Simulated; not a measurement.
# SiH₄ (singlet): one geometry, many settings at a displaced geometry (v1)

Aim: run SiH₄ (singlet) at one geometry under a spread of methods and options, and see what each costs and gives.

Method: the settings change from run to run; program: unnamed code, Gaussian basis.

10 further runs of the same task are left out: 3 that didn't finish, 7 set aside as unsound or not needed.

### 1 What is computed

The geometry is a PBE0/def2-TZVP stationary point (not a proven minimum) with its atoms shifted at random (size 0.040 Å).

5 atoms, charge 0, spin multiplicity 1.

Atoms are counted from 1 here; the program's logs count them from 0.

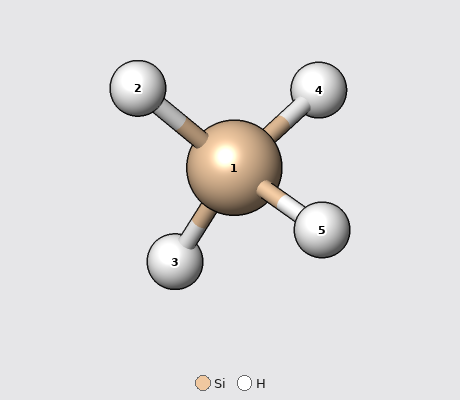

The structure; silicon light orange, hydrogen white; atoms are numbered from 1 in the order of the file.

### 2 CCSDT/def2-SVP

in.yaml reads:

```yaml
crystal:
  periodic: [false, false, false]
  atoms:
    - {symbol: Si, position_ang: [0.003370, -0.000123, 0.005157]}
    - {symbol: H, position_ang: [0.858387, 0.842480, 0.850835]}
    - {symbol: H, position_ang: [-0.809050, -0.811379, 0.808836]}
    - {symbol: H, position_ang: [-0.907006, 0.835765, -0.879955]}
    - {symbol: H, position_ang: [0.763770, -0.863446, -0.923423]}
basis:
  gaussian: {orbitals: def2-SVP, fitting: {mean_field: def2-universal-jkfit}}
magnetization: {spin_polarized: false}
hamiltonian: {xc: {name: PBE}, pseudopotentials: {relativity: scalar}}
correlation: {method: ccsdt, electrons: outside_noble_gas}
scf: {lower_state_search: full}
```

Started as:

```bash
dft run in.yaml --threads 1 --pin off --events-out ev --progress --plain --max-ram 2393MiB
```

Output:

```text
Functional definition: PBE
  name "PBE"
  cite "Perdew, Burke & Ernzerhof, Phys. Rev. Lett. 77, 3865 (1996) doi:10.1103/PhysRevLett.77.3865"
  parent pbe
  parameter kappa = 0.804
  parameter beta = 0.06672455060314922
  exchange = pbe_x(kappa = kappa, mu = beta*pi^2/3)
  correlation = pbe_c(beta = beta)
200 factors; integrals over basis functions are off by at most 3.7e-1 eV
mean field evaluation 1: about -7949.3274 eV, gradient 1.1e1 eV
mean field evaluation 2: about -7949.3279 eV, gradient 1.1e1 eV
mean field evaluation 4: about -7949.9550 eV, gradient 1.5e0 eV
mean field evaluation 8: about -7949.9624 eV, gradient 2.1e-3 eV
mean field -7949.96241264 eV, -292.1557299863 hartree, gradient 5.8e-7 eV, S^2 0.000000; 0 other end points of the search recorded, 0 dependent functions left out
5 core orbitals not correlated: weight in the atoms' cores, before any rotation towards them, 1.000 or more for the frozen orbitals, at most 0.000 for the correlated occupied ones
reference -7937.07535668 eV, -291.6821394153 hartree; 4, 4 occupied and 29, 29 virtual orbitals, 200 factors
second order -3.29301058 eV of doubles, -0.18851955 eV of singles
cycle   1  -4.02833151 eV  change   -5.5e-1 eV  update   5.3e-2
cycle   2  -4.28653880 eV  change   -2.6e-1 eV  update   1.9e-2
cycle   3  -4.29992819 eV  change   -1.3e-2 eV  update   4.4e-3
cycle   4  -4.30176336 eV  change   -1.8e-3 eV  update   1.7e-3
cycle   5  -4.30183881 eV  change   -7.5e-5 eV  update   4.6e-4
cycle   6  -4.30168580 eV  change    1.5e-4 eV  update   1.3e-4
cycle   7  -4.30176811 eV  change   -8.2e-5 eV  update   2.8e-5
cycle   8  -4.30176837 eV  change   -2.6e-7 eV  update   6.7e-6
cycle   9  -4.30176512 eV  change    3.3e-6 eV  update   1.9e-6
cycle  10  -4.30176520 eV  change   -7.8e-8 eV  update   5.3e-7
Total energy: -7941.37712188 eV, -291.8402263704 hartree
Relativity: scalar
```

It took 1.4 s on 1 thread of Arm Neoverse V1, shared host.

From the report: correlation -4.3018 eV; T1 0.021; largest double amplitude 0.04. The orbitals are Kohn-Sham ones, so correlation energy and T1 don't compare with those on Hartree-Fock orbitals.

### 3 BCCD on RHF/def2-SVPD

in.yaml reads:

```yaml
crystal:
  periodic: [false, false, false]
  atoms:
    - {symbol: Si, position_ang: [0.003370, -0.000123, 0.005157]}
    - {symbol: H, position_ang: [0.858387, 0.842480, 0.850835]}
    - {symbol: H, position_ang: [-0.809050, -0.811379, 0.808836]}
    - {symbol: H, position_ang: [-0.907006, 0.835765, -0.879955]}
    - {symbol: H, position_ang: [0.763770, -0.863446, -0.923423]}
basis:
  gaussian: {orbitals: def2-SVPD}
magnetization: {spin_polarized: false}
correlation: {method: bccd, electrons: valence}
accuracy: high
scf: {omitted_lower_state_checks: [cluster_reference]}
```

The command is unchanged.

Output, shortened:

```text
Functional definition: HF
  name "HF"
  cite "Fock, Z. Phys. 61, 126 (1930) doi:10.1007/BF01340294"
  parent pbe
[...]
1094 factors; integrals over basis functions are off by at most 3.5e-9 eV
[...]
mean field -7922.65574961 eV, -291.1522286293 hartree, gradient 4.1e-8 eV, S^2 0.000000; 0 other end points of the search recorded, 0 dependent functions left out
5 core orbitals not correlated: weight in the atoms' cores, before any rotation towards them, 1.000 or more for the frozen orbitals, at most 0.000 for the correlated occupied ones
reference -7922.65574961 eV, -291.1522286293 hartree; 4, 4 occupied and 47, 47 virtual orbitals, 1094 factors
second order -3.29484422 eV of doubles, -0.00000000 eV of singles
cycle   1  -3.92754876 eV  change   -6.3e-1 eV  update   5.5e-2
[...]
cycle  18  -4.13939460 eV  change   1.2e-10 eV  update  5.0e-10
Total energy: -7926.79514421 eV, -291.3043485750 hartree
Checks for a lower state left out: cluster_reference
```

Run time: 1.6 s. Hardware: 1 thread of Arm Neoverse V1, shared host.

From the report: correlation -4.1394 eV; largest double amplitude 0.02.

### 4 MRCISD+Q(relaxed)(8,6)/6-31G*

in.yaml, as its differences from that of step 3:

```diff
@@ -9,6 +9,4 @@
 basis:
-  gaussian: {orbitals: def2-SVPD}
-magnetization: {spin_polarized: false}
-correlation: {method: bccd, electrons: valence}
-accuracy: high
-scf: {omitted_lower_state_checks: [cluster_reference]}
+  gaussian: {orbitals: "6-31G*"}
+correlation: {method: fic_mrcisd_q_relaxed, electrons: valence, active_space: {window: {electrons: 8, orbitals: 6}}}
+scf: {lower_state_search: off}
```

Launched as before.

Output, shortened:

```text
Functional definition: HF
  name "HF"
  cite "Fock, Z. Phys. 61, 126 (1930) doi:10.1007/BF01340294"
  parent pbe
[...]
293 factors; integrals over basis functions are off by at most 4.8e-4 eV
[...]
mean field -7924.53688307 eV, -291.2213590090 hartree, gradient 2.5e-6 eV, S^2 0.000000; 0 other end points of the search recorded, 0 dependent functions left out
reference -7924.53688307 eV, -291.2213590090 hartree; 9, 9 occupied and 18, 18 virtual orbitals, 293 factors
state -7925.31140346 eV, -291.2498221083 hartree
contracted CI cycle   1: correlation 0.00000000 eV, 0.0000000000 hartree, residual 1.05e1 eV
contracted CI cycle   2: correlation -1.98362393 eV, -0.0728968350 hartree, residual 2.37e0 eV
contracted CI cycle   3: correlation -2.08362550 eV, -0.0765718250 hartree, residual 8.36e-1 eV
contracted CI cycle   4: correlation -2.09614732 eV, -0.0770319930 hartree, residual 3.43e-1 eV
contracted CI cycle   5: correlation -2.09796270 eV, -0.0770987072 hartree, residual 1.15e-1 eV
contracted CI cycle   6: correlation -2.09817430 eV, -0.0771064835 hartree, residual 4.92e-2 eV
contracted CI cycle   7: correlation -2.09821879 eV, -0.0771081184 hartree, residual 1.94e-2 eV
contracted CI cycle   8: correlation -2.09822532 eV, -0.0771083582 hartree, residual 7.85e-3 eV
contracted CI cycle   9: correlation -2.09822653 eV, -0.0771084027 hartree, residual 3.00e-3 eV
contracted CI cycle  10: correlation -2.09822668 eV, -0.0771084083 hartree, residual 1.07e-3 eV
state -7925.31140346 eV, -291.2498221083 hartree; corrected -7927.50716634 eV, -291.3305149055 hartree
Total energy: -7927.50716634 eV, -291.3305149055 hartree
Checks for a lower state left out: stability, starts, cluster_reference, orbital_swaps, neighbouring_geometries, increment
```

It took 0.54 s on 1 thread of Arm Neoverse V1, shared host.

From the report: 225 determinants; active occupations 2.00, 2.00, 1.98, 1.98, 0.02, 0.02.

### 5 NEVPT4(SD)(10,6)/6-31G*

in.yaml, as its differences from that of step 4:

```diff
@@ -9,4 +9,4 @@
 basis:
-  gaussian: {orbitals: "6-31G*"}
-correlation: {method: fic_mrcisd_q_relaxed, electrons: valence, active_space: {window: {electrons: 8, orbitals: 6}}}
+  gaussian: {orbitals: "6-31G*", fitting: {mean_field: def2-universal-jkfit}}
+correlation: {method: fic_nevpt4_sd, electrons: all, active_space: {window: {electrons: 10, orbitals: 6}, states: [{multiplicity: 1, weights: [0.5, 0.5, 1]}, {multiplicity: 3, weights: [1]}], root: 1}}
 scf: {lower_state_search: off}
```

Launched as before.

Output, shortened:

```text
Functional definition: HF
  name "HF"
  cite "Fock, Z. Phys. 61, 126 (1930) doi:10.1007/BF01340294"
  parent pbe
[...]
200 factors; integrals over basis functions are off by at most 8.7e-2 eV
[...]
mean field -7924.53682547 eV, -291.2213568920 hartree, gradient 2.2e-6 eV, S^2 0.000000; 0 other end points of the search recorded, 0 dependent functions left out
reference -7924.53682547 eV, -291.2213568920 hartree; 9, 9 occupied and 18, 18 virtual orbitals, 200 factors
state -7924.53711518 eV, -291.2213675389 hartree
state -7913.39898010 eV, -290.8120486240 hartree
state -7913.32905990 eV, -290.8094791042 hartree
state -7924.53711518 eV, -291.2213675389 hartree; corrected -7927.59266461 eV, -291.3336569089 hartree
state -7913.39898010 eV, -290.8120486240 hartree; corrected -7917.34026449 eV, -290.9568881538 hartree
state -7913.32905990 eV, -290.8094791042 hartree; corrected -7917.45803899 eV, -290.9612162870 hartree
state -7915.24284310 eV, -290.8798093396 hartree
state -7915.24284310 eV, -290.8798093396 hartree; corrected -7918.84026346 eV, -291.0120120993 hartree
an earlier search ended where averaged states of different weights were degenerate, so these states were given the mean of their weights and the orbitals were optimised with it; in the result, neighbours among these states lie up to 7.0e-2 eV apart
WARN: 1 active orbitals are nearly empty or full. The corrections depend on them more than the energy does, and are more stable in an active space without them
Total energy: -7917.34026449 eV, -290.9568881538 hartree
Checks for a lower state left out: stability, starts, cluster_reference, orbital_swaps, neighbouring_geometries, increment
```

Run time: 1.1 s. Hardware: 1 thread of Arm Neoverse V1, shared host.

From the report: 36 determinants; active occupations (of the averaged states) 2.00, 2.00, 1.87, 1.75, 1.54, 0.84. The report marks this result as in doubt.

### 6 CCSD on UHF/def2-mTZVP

in.yaml reads:

```yaml
crystal:
  periodic: [false, false, false]
  atoms:
    - {symbol: Si, position_ang: [0.003370, -0.000123, 0.005157]}
    - {symbol: H, position_ang: [0.858387, 0.842480, 0.850835]}
    - {symbol: H, position_ang: [-0.809050, -0.811379, 0.808836]}
    - {symbol: H, position_ang: [-0.907006, 0.835765, -0.879955]}
    - {symbol: H, position_ang: [0.763770, -0.863446, -0.923423]}
basis:
  gaussian: {orbitals: def2-mTZVP}
magnetization: {spin_polarized: true, initial_magnetization: 0}
correlation: {method: ccsd, electrons: all}
```

Same command.

Output, shortened:

```text
Functional definition: HF
  name "HF"
  cite "Fock, Z. Phys. 61, 126 (1930) doi:10.1007/BF01340294"
  parent pbe
[...]
329 factors; integrals over basis functions are off by at most 6.1e-4 eV
[...]
mean field -7924.99667081 eV, -291.2382558967 hartree, gradient 9.5e-7 eV, S^2 0.000000; 1 other end points of the search recorded, 0 dependent functions left out
reference -7924.99667081 eV, -291.2382558967 hartree; 9, 9 occupied and 25, 25 virtual orbitals, 329 factors
second order -3.17694629 eV of doubles, -0.00000000 eV of singles
cycle   1  -3.62176885 eV  change   -4.4e-1 eV  update   5.4e-2
[...]
cycle   7  -3.84006202 eV  change   -1.5e-5 eV  update   1.3e-5
Total energy: -7928.83673283 eV, -291.3793755729 hartree
```

Wall time 0.54 s (1 thread of Arm Neoverse V1, shared host).

From the report: ⟨S²⟩ of the determinant 0.000 (pure singlet: 0.00); correlation -3.8401 eV; T1 0.009; largest double amplitude 0.03.

### 7 HF/def2-TZVP

in.yaml, as its differences from that of step 6:

```diff
@@ -9,4 +9,5 @@
 basis:
-  gaussian: {orbitals: def2-mTZVP}
-magnetization: {spin_polarized: true, initial_magnetization: 0}
-correlation: {method: ccsd, electrons: all}
+  gaussian: {orbitals: def2-TZVP, fitting: {mean_field: def2-universal-jkfit}}
+magnetization: {spin_polarized: false}
+hamiltonian: {xc: hf}
+output: {forces: true, orbitals: {seedname: orbitals}}
```

Launched as before.

Output, shortened:

```text
Functional definition: HF
  name "HF"
  cite "Fock, Z. Phys. 61, 126 (1930) doi:10.1007/BF01340294"
  parent pbe
[...]
200 factors; integrals over basis functions are off by at most 6.9e-1 eV
[...]
mean field -7925.43337001 eV, -291.2543042962 hartree, gradient 1.6e-5 eV, S^2 0.000000; 0 other end points of the search recorded, 0 dependent functions left out
[...]
reference -7925.43337001 eV, -291.2543042962 hartree; 9, 9 occupied and 52, 52 virtual orbitals, 200 factors
Total energy: -7925.43337001 eV, -291.2543042962 hartree
Atom 0 at     0.003370    -0.000123     0.005157 Å, force     0.072133     1.047279    -1.720533 eV/Å
Atom 1 at     0.858387     0.842480     0.850835 Å, force     0.140263     0.068192    -0.045427 eV/Å
Atom 2 at    -0.809050    -0.811379     0.808836 Å, force    -0.917475    -0.961349     1.045608 eV/Å
Atom 3 at    -0.907006     0.835765    -0.879955 Å, force     0.493293    -0.221371     0.545530 eV/Å
Atom 4 at     0.763770    -0.863446    -0.923423 Å, force     0.211785     0.067249     0.174821 eV/Å
Dipole moment:     0.027596    -0.006222     0.048022 e Å
```

Wall time 0.15 s (1 thread of Arm Neoverse V1, shared host).

### 8 HF/6-31++G**

in.yaml, as its differences from that of step 7:

```diff
@@ -9,5 +9,7 @@
 basis:
-  gaussian: {orbitals: def2-TZVP, fitting: {mean_field: def2-universal-jkfit}}
-magnetization: {spin_polarized: false}
+  gaussian: {orbitals: "6-31++G**"}
+magnetization: {spin_polarized: true, initial_magnetization: 0}
 hamiltonian: {xc: hf}
-output: {forces: true, orbitals: {seedname: orbitals}}
+accuracy: high
+scf: {lower_state_search: off}
+output: {orbitals: {seedname: orbitals}}
```

Same command.

Output:

```text
Functional definition: HF
  name "HF"
  cite "Fock, Z. Phys. 61, 126 (1930) doi:10.1007/BF01340294"
  parent pbe
  exchange = exact_x
  correlation = 0
these checks for a lower state are left out or cut short: stability, starts, cluster_reference, orbital_swaps, neighbouring_geometries, increment
956 factors; integrals over basis functions are off by at most 2.9e-9 eV
mean field evaluation 1: about -7924.0803 eV, gradient 6.9e0 eV
mean field evaluation 2: about -7924.1036 eV, gradient 7.0e0 eV
mean field evaluation 4: about -7924.7252 eV, gradient 2.3e-1 eV
mean field evaluation 8: about -7924.7258 eV, gradient 7.7e-4 eV
mean field -7924.72579235 eV, -291.2283012967 hartree, gradient 4.9e-9 eV, S^2 0.000000; 0 other end points of the search recorded, 0 dependent functions left out
reference -7924.72579235 eV, -291.2283012967 hartree; 9, 9 occupied and 38, 38 virtual orbitals, 956 factors
Total energy: -7924.72579235 eV, -291.2283012967 hartree
Checks for a lower state left out: stability, starts, cluster_reference, orbital_swaps, neighbouring_geometries, increment
```

Wall time 0.42 s (1 thread of Arm Neoverse V1, shared host).

From the report: ⟨S²⟩ of the determinant 0.000 (pure singlet: 0.00).

### 9 CCSDT(Q)/B on UHF/def2-mTZVP

in.yaml, as its differences from that of step 8:

```diff
@@ -9,7 +9,4 @@
 basis:
-  gaussian: {orbitals: "6-31++G**"}
+  gaussian: {orbitals: def2-mTZVP}
 magnetization: {spin_polarized: true, initial_magnetization: 0}
-hamiltonian: {xc: hf}
-accuracy: high
-scf: {lower_state_search: off}
-output: {orbitals: {seedname: orbitals}}
+correlation: {method: ccsdt_q_b, electrons: outside_noble_gas}
```

Same command.

Output, shortened:

```text
Functional definition: HF
  name "HF"
  cite "Fock, Z. Phys. 61, 126 (1930) doi:10.1007/BF01340294"
  parent pbe
[...]
587 factors; integrals over basis functions are off by at most 2.3e-7 eV
[...]
mean field -7924.99668110 eV, -291.2382562748 hartree, gradient 8.5e-6 eV, S^2 0.000000; 1 other end points of the search recorded, 0 dependent functions left out
5 core orbitals not correlated: weight in the atoms' cores, before any rotation towards them, 1.000 or more for the frozen orbitals, at most 0.000 for the correlated occupied ones
reference -7924.99668110 eV, -291.2382562748 hartree; 4, 4 occupied and 25, 25 virtual orbitals, 587 factors
second order -2.26228800 eV of doubles, -0.00000000 eV of singles
cycle   1  -2.70975780 eV  change   -4.5e-1 eV  update   5.7e-2
[...]
cycle  10  -2.99467976 eV  change    2.6e-7 eV  update   7.9e-7
perturbative correction -0.00049134 eV, -0.0000180563 hartree
Total energy: -7927.99185220 eV, -291.3483267824 hartree
```

It took 4.7 s on 1 thread of Arm Neoverse V1, shared host.

From the report: ⟨S²⟩ of the determinant 0.000 (pure singlet: 0.00); correlation -2.9952 eV; T1 0.013; largest double amplitude 0.03.

### 10 CCSDT(Q)/def2-SVP

in.yaml, as its differences from that of step 9:

```diff
@@ -9,4 +9,5 @@
 basis:
-  gaussian: {orbitals: def2-mTZVP}
+  gaussian: {orbitals: def2-SVP}
 magnetization: {spin_polarized: true, initial_magnetization: 0}
-correlation: {method: ccsdt_q_b, electrons: outside_noble_gas}
+hamiltonian: {xc: {name: r2SCAN}, pseudopotentials: {relativity: none}}
+correlation: {method: ccsdt_q, electrons: outside_noble_gas}
```

The command is unchanged.

Output, shortened:

```text
Functional definition: r2SCAN
  name "r2SCAN"
  cite "Furness, Kaplan, Ning, Perdew & Sun, J. Phys. Chem. Lett. 11, 8208 (2020) doi:10.1021/acs.jpclett.0c02405"
  cite "Furness, Kaplan, Ning, Perdew & Sun, J. Phys. Chem. Lett. 11, 9248 (2020) doi:10.1021/acs.jpclett.0c03077"
  parent r2scan
[...]
635 factors; integrals over basis functions are off by at most 1.7e-7 eV
[...]
mean field -7938.82595816 eV, -291.7464728328 hartree, gradient 5.9e-6 eV, S^2 0.000000; 0 other end points of the search recorded, 0 dependent functions left out
5 core orbitals not correlated: weight in the atoms' cores, before any rotation towards them, 1.000 or more for the frozen orbitals, at most 0.000 for the correlated occupied ones
reference -7922.37721643 eV, -291.1419927236 hartree; 4, 4 occupied and 29, 29 virtual orbitals, 635 factors
second order -3.27369119 eV of doubles, -0.12881417 eV of singles
cycle   1  -3.95282923 eV  change   -5.5e-1 eV  update   5.2e-2
[...]
cycle  10  -4.22230812 eV  change   -6.6e-8 eV  update   5.6e-7
perturbative correction -0.00164956 eV, -0.0000606202 hartree
Total energy: -7926.60117411 eV, -291.2972203053 hartree
```

Run time: 9 s. Hardware: 1 thread of Arm Neoverse V1, shared host.

From the report: ⟨S²⟩ of the determinant 0.000 (pure singlet: 0.00); correlation -4.2240 eV; T1 0.015; largest double amplitude 0.04. The orbitals are Kohn-Sham ones, so correlation energy and T1 don't compare with those on Hartree-Fock orbitals.

### 11 All runs side by side

 † marks a result that the program doubts.

```csv
level,correlated,functions,energy (eV),time
"CCSDT/def2-SVP (on PBE orbitals, relativity set)",outside noble gas,38,-7941.3771,1.4 s
BCCD on RHF/def2-SVPD,valence,56,-7926.7951,1.6 s
"MRCISD+Q(relaxed)(8,6)/6-31G*",valence,27,-7927.5072,0.54 s
"NEVPT4(SD)(10,6)/6-31G* (excited root 1 of an average) †",all,27,-7917.3403,1.1 s
CCSD on UHF/def2-mTZVP,all,34,-7928.8367,0.54 s
HF/def2-TZVP,,61,-7925.4334,0.15 s
HF/6-31++G**,,47,-7924.7258,0.42 s
CCSDT(Q)/B on UHF/def2-mTZVP,outside noble gas,34,-7927.9919,4.7 s
CCSDT(Q)/def2-SVP (on r2SCAN orbitals),outside noble gas,38,-7926.6012,9 s
```

### 12 Outcome

| quantity | value |
| --- | --- |
| runs | 9 |
| quickest | HF/def2-TZVP, 0.15 s |
| slowest | CCSDT(Q)/def2-SVP (on r2SCAN orbitals), 9 s |

In words: Total energies in different bases, with other cores or another treatment of relativity can't be set against each other. CCSDT(Q)/def2-SVP (on r2SCAN orbitals) took 60 times as long as HF/def2-TZVP; the jobs differ in more than the method.
